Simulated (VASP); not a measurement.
# The band structure of WSi₂, by element

WSi₂, tetragonal, space group I4/mmm (No. 139), a = 3.191 Å and c = 7.789 Å. Computed with PBE and spin–orbit coupling in VASP (8 × 8 × 8 k-points). The size of the dots shows how much of each state lies on each element, as shares of the weight projected on atoms.

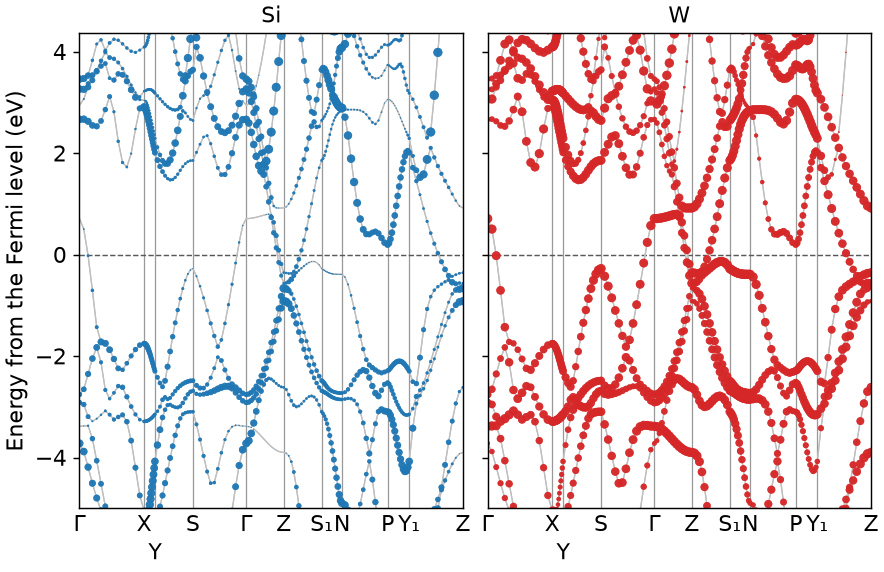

Within 0.3 eV of the Fermi level the states on these lines have 83 % of their weight on W and 17 % on Si.

Measured cost: 2.8 min on 2 MPI ranks of Intel Xeon Platinum 8488C (Sapphire Rapids), shared host (VASP, SCF and bands, PBE+D3(BJ), spin-orbit, Si2W, 3 atoms, k-mesh 8×8×8, cutoff 400 eV).
